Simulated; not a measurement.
# Magnetic order in a calculation of EuRh₂As₂

EuRh₂As₂, tetragonal, space group I4/mmm (No. 139). Collinear spins, PBEsol+U. Arrows show the moments; their direction in space is only a way to draw them. Other atoms are drawn small. Thin lines mark a cell that repeats in the calculation.

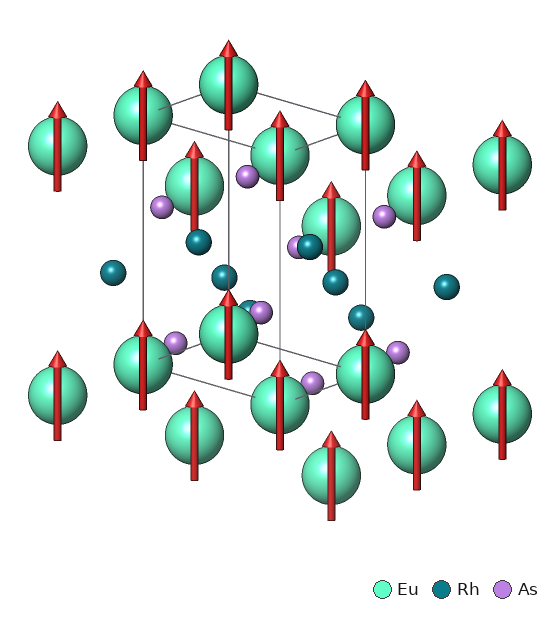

The Eu atoms carry 6.93 μB each, as the program attributes them to the atoms. The cell that ran holds one such atom, so the moments of all Eu atoms are parallel by construction. One run doesn't tell whether another order has a lower energy.

Cost of the run (SCF, PBEsol+U, spin-polarised, EuAs2Rh2, 5 atoms, k-mesh 14×14×14, cutoff 420 eV): 41 s of wall time on 8 threads of Arm Neoverse V2, shared host.
